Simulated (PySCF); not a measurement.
# NS (Mononitrogen monosulfide): U-wB97M-V/cc-pVTZ

What is the vertical doublet–quartet gap of NS (Mononitrogen monosulfide) at U-wB97M-V/cc-pVTZ? 

The calculation is run with PySCF 2.14.0.

4 further runs of the same task are left out: 4 set aside as unsound or not needed.

**Measured values to compare with.**

From NIST CCCBDB, for the gas: dipole moment 1.81 D.

How close the calculation comes is told below.

### Step 1. The structure to begin with

The species is NS (2 atoms), meant as a doublet with charge 0. SMILES: `[N]=S`. The coordinates come from a PBE0-D4/def2-TZVP relaxation.

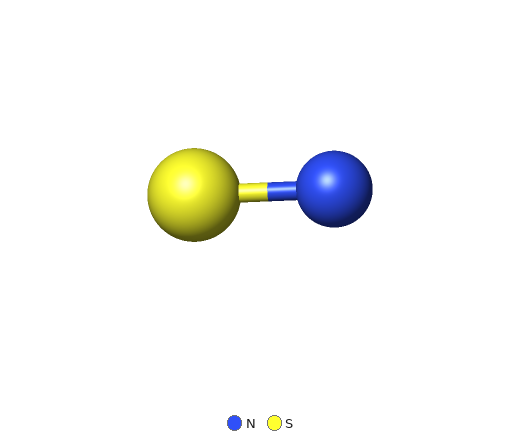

Viewed from a chosen angle; nitrogen blue, sulfur yellow.

### Step 2. The energy at U-wB97M-V/cc-pVTZ

Contents of calc.py:

```python
from pyscf import gto, dft

mol = gto.M(
    atom='N -0.000000 -0.000000 -0.011220; S 0.000000 0.000000 1.474400',
    verbose=4,
    max_memory=1860,
    basis='cc-pvtz',
    charge=0,
    spin=1,
)

ks = dft.UKS(mol)
ks.xc = 'wb97m-v'
ks.nlcgrids.level = 1
ks.grids.level = 5
ks.conv_tol = 1e-10
ks.kernel()
if not ks.converged:
    ks = ks.newton().run(ks.mo_coeff, ks.mo_occ)

energy = ks.e_tot
print('Final energy', energy)
```

The run is started by

```console
$ OMP_NUM_THREADS=1 python calc.py
```

What it wrote:

```text
PySCF version 2.14.0

[INPUT] num. atoms = 2
[INPUT] num. electrons = 23
[INPUT] charge = 0
[INPUT] spin (= nelec alpha-beta = 2S) = 1
[INPUT] symmetry False subgroup None
[INPUT] Mole.unit = angstrom
[INPUT] Symbol           X                Y                Z      unit          X                Y                Z       unit  Magmom
[INPUT]  1 N      0.000000000000   0.000000000000  -0.011220000000 AA    0.000000000000   0.000000000000  -0.021202727118 Bohr   0.0
[INPUT]  2 S      0.000000000000   0.000000000000   1.474400000000 AA    0.000000000000   0.000000000000   2.786212198059 Bohr   0.0

nuclear repulsion = 39.8943522724788
number of shells = 18
number of NR pGTOs = 101
number of NR cGTOs = 64
basis = cc-pvtz
ecp = {}

[... 42 lines left out ...]
[... the frontier-level lines of each cycle are left out ...]
[... 3 lines left out ...]
[... 54 lines left out ...]
converged SCF energy = -452.865569575735  <S^2> = 0.75634403  2S+1 = 2.006334
Final energy -452.86556957573475
```

Wall time 27 s (1 thread of Arm Neoverse V1, shared host); peak memory 0.34 GiB.

### Step 3. The quartet

Contents of input.py:

```python
from pyscf import gto, dft

molecule = gto.M(
    atom='''
N        0.000000       0.000000      -0.011220
S        0.000000       0.000000       1.474400
''',
    spin=3,
    charge=0,
    basis='cc-pvtz',
    max_memory=1860,
    verbose=3,
)

calc0 = dft.UKS(molecule)
calc0.xc = 'wb97m-v'
calc0.nlcgrids.level = 1
calc0.grids.level = 5
calc0.conv_tol = 1e-10
calc0.kernel()
if not calc0.converged:
    calc0 = calc0.newton().run(calc0.mo_coeff, calc0.mo_occ)

e_tot = calc0.e_tot
print('E(%s) = %.9f' % ('WB97M-V', e_tot))
```

The run is started by

```console
$ OMP_NUM_THREADS=1 python input.py
```

What it wrote:

```text
WARN: HOMO -0.134787747470012 >= LUMO -0.387281533026957

converged SCF energy = -452.725569631203  <S^2> = 3.7632947  2S+1 = 4.0066418
E(WB97M-V) = -452.725569631
```

It took 26 s on 1 thread of Arm Neoverse V1, shared host; peak memory 0.35 GiB.

### Step 4. What came out

Level: U-wB97M-V/cc-pVTZ.

| quantity | value |
| --- | --- |
| doublet: total energy | -452.86557 Eh |
| doublet: dipole moment | 1.86 D |
| doublet: HOMO energy (highest over α and β) | -8.26 eV |
| doublet: LUMO energy (lowest over α and β) | -1.10 eV |
| doublet: ⟨S²⟩ | 0.756 |
| quartet: total energy | -452.72557 Eh |
| quartet: dipole moment | 0.28 D |
| quartet: HOMO energy (highest over α and β) | -8.68 eV |
| quartet: LUMO energy (lowest over α and β) | -4.62 eV |
| quartet: ⟨S²⟩ | 3.763 |
| vertical energy of the quartet above the doublet | 3.810 eV |

At this shape the quartet lies 3.81 eV (368 kJ/mol) above the doublet. Experiment gives 1.81 D for the dipole moment (NIST CCCBDB), so the computed value is 0.05 D (2.7 %) too high.
